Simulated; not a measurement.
# Mn on the Al site in AlH₃: how the atoms around it move

Mn on the Al site in AlH₃, a crystal with space group R3̄c: charge state −1, in a supercell of 64 atoms whose total spin moment was set to 5 μB. The atoms were relaxed with LDA.

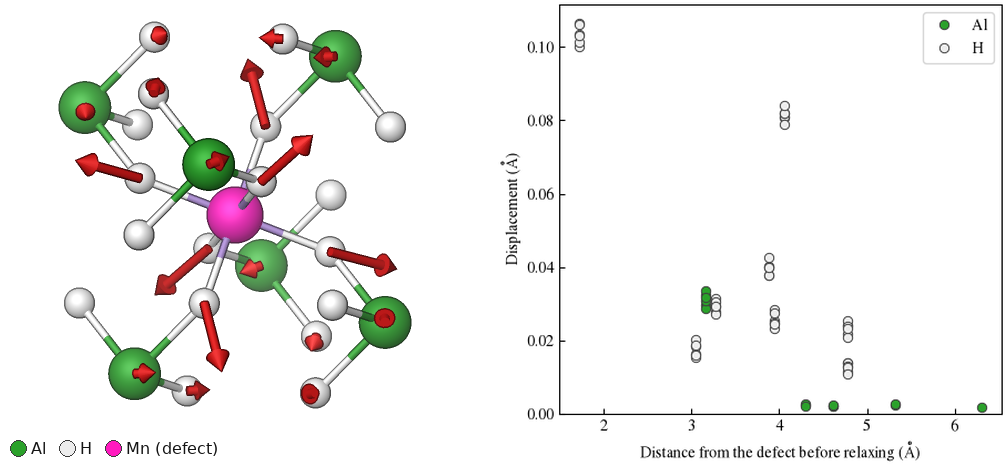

Left: the surroundings of the defect before relaxing, with arrows 14 times as long as the displacements. Right: how far each other atom moves.

The nearest neighbours of the Mn atom are six H. Their distance from it grows from 1.71 to 1.80 Å on average. The largest displacement of another atom is 0.11 Å; beyond 4.3 Å, half the shortest distance between a defect and its periodic image, no atom moves by more than 0.03 Å.

Measured cost: 19 s on 2 threads of Arm Neoverse V2, shared host (relaxation of atoms, LDA, spin-polarised, MnAl15H48, 64 atoms, charge -1, k-mesh 1×1×1, cutoff 420 eV).
